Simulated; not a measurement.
# Band structure of CuCl

Nantokite (CuCl), cubic, space group F4̄3m (No. 216), a = 5.406 Å. The plot shows bands computed with PBEsol (a plane-wave cutoff of 420 eV and 12 × 12 × 12 k-points). Dots are the computed points. Zero is the top of the valence band.

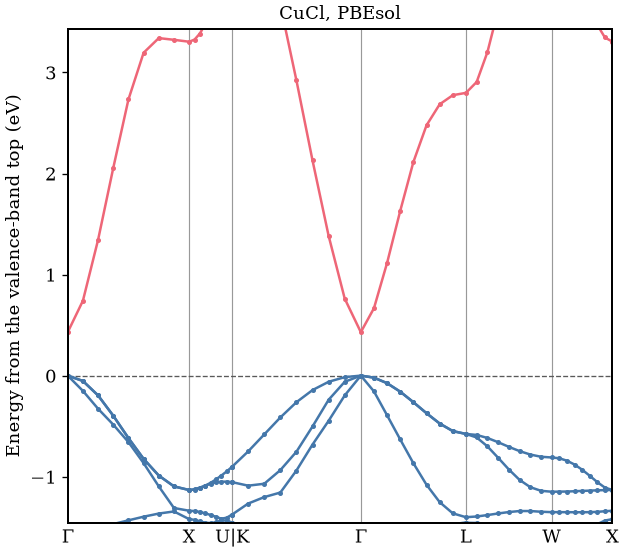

Both band edges lie at Γ on this path. The gap is 0.43 eV and direct on this path, to within 0.01 eV. Gaps from PBEsol tend to fall short of measured ones, often by a third or more.

Run times and hardware (PBEsol, CuCl, 2 atoms, k-mesh 12×12×12, cutoff 420 eV), all on 4 threads of Arm Neoverse V2, shared host:

| run | dense mesh | wall time |
| --- | --- | --- |
| SCF | – | 1.4 s |
| SCF, dense-mesh levels and bands, from a saved state | 12×12×12 | 2.3 s |
